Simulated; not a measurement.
## Single-point calculation of C$_{2}$H$_{7}$Bi (charge −1)

- system: C$_{2}$H$_{7}$Bi, charge −1, multiplicity 2
- method: UKS PBE-D4/def2-TZVPD

The geometry comes from this level: PBE0-D4/def2-SVP.

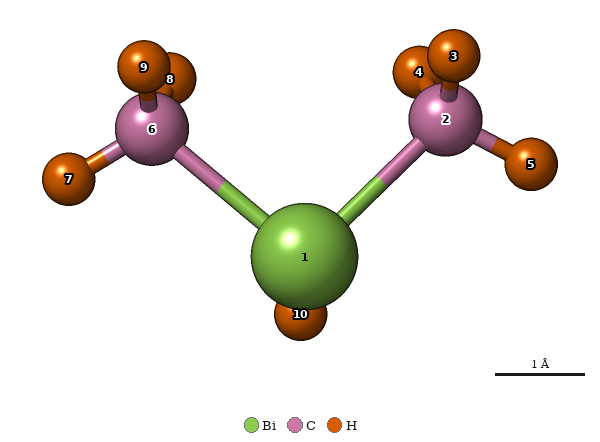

*The structure as given in the input (ball-and-stick view, seen at a tilt; atoms are numbered from 1 in the order of the input). Sticks mark near contacts.*

Bond lengths as drawn: Bi–C 2.28 Å, Bi–H 1.80 Å and C–H 1.10 Å.

Input
```yaml
crystal:
  periodic: [false, false, false]
  atoms:
    - {symbol: Bi, position_ang: [-0.366666, -0.633282, 1.195622]}
    - {symbol: C, position_ang: [1.553060, -0.614079, -0.025814]}
    - {symbol: H, position_ang: [2.153359, 0.255456, 0.276385]}
    - {symbol: H, position_ang: [1.311741, -0.547558, -1.094629]}
    - {symbol: H, position_ang: [2.120588, -1.534097, 0.171167]}
    - {symbol: C, position_ang: [-1.305316, 1.041570, -0.025648]}
    - {symbol: H, position_ang: [-2.389013, 1.061560, 0.154609]}
    - {symbol: H, position_ang: [-1.108852, 0.877144, -1.093078]}
    - {symbol: H, position_ang: [-0.865953, 1.997480, 0.292107]}
    - {symbol: H, position_ang: [-1.102958, -1.904194, 0.149278]}
basis:
  gaussian: {orbitals: def2-TZVPD, initial_orbitals: start.molden}
total_charge: -1
magnetization: {spin_polarized: true, initial_magnetization: 1}
hamiltonian: {xc: pbe, dispersion: d4}
scf: {omitted_lower_state_checks: [starts]}
output: {orbitals: {seedname: orbitals}}
```

Run as:
```bash
dft run in.yaml --threads 4 --pin off --events-out ev --progress --plain --max-ram 3916MiB
```

The program's output
```
Functional definition: PBE
  name "PBE"
  cite "Perdew, Burke & Ernzerhof, Phys. Rev. Lett. 77, 3865 (1996) doi:10.1103/PhysRevLett.77.3865"
  parent pbe
  parameter kappa = 0.804
  parameter beta = 0.06672455060314922
  exchange = pbe_x(kappa = kappa, mu = beta*pi^2/3)
  correlation = pbe_c(beta = beta)
these checks for a lower state are left out or cut short: starts
1078 factors; their error is unknown
mean field evaluation 1: about -8025.8117 eV, gradient 5.3e0 eV
mean field evaluation 2: about -8025.8941 eV, gradient 1.0e-1 eV
mean field evaluation 4: about -8025.8611 eV, gradient 1.8e-3 eV
mean field evaluation 8: about -8025.8611 eV, gradient 2.0e-5 eV
mean field evaluation 16: about -8025.8611 eV, gradient 6.4e-6 eV
mean field -8025.86111506 eV, -294.9449558544 hartree, gradient 6.4e-6 eV, S^2 0.750911; 0 other end points of the search recorded, 0 dependent functions left out
reference -8025.86116516 eV, -294.9449576954 hartree; 22, 21 occupied and 171, 172 virtual orbitals, 1078 factors
Total energy: -8026.09094657 eV, -294.9534020067 hartree
Checks for a lower state left out: starts
```

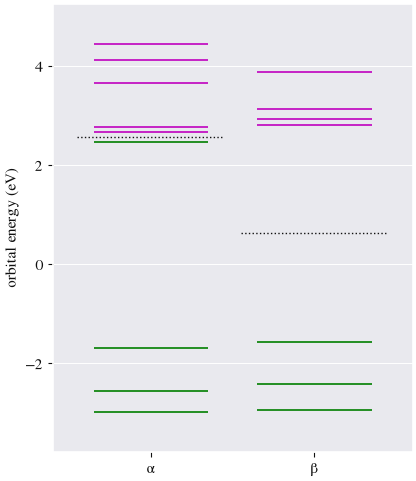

*Orbital energies near the frontier for α and β spins; the dotted line parts filled from empty levels, and levels within 0.02 eV of each other stand side by side.*

α: highest filled 2.47 eV, lowest empty 2.67 eV, 0.20 eV apart; β: highest filled −1.56 eV, lowest empty 2.81 eV, 4.37 eV apart.

Key numbers

```csv
quantity,value
outcome,converged
total energy,−8026.0909 eV
mean-field energy,−8025.8612 eV
dispersion energy,−0.2298 eV
⟨S²⟩,0.751
SCF solution under orbital rotations,stable
HOMO (either spin),2.47 eV
LUMO (either spin),2.67 eV
hardware,"4 threads of Arm Neoverse V1, 23 GiB of memory available, shared host"
wall time,7.5 s (CPU time 29 s)
peak memory,0.47 GiB
```

The highest filled orbital lies above zero: either the extra electron isn't bound at this level, or the self-interaction error of the functional lifts the level.
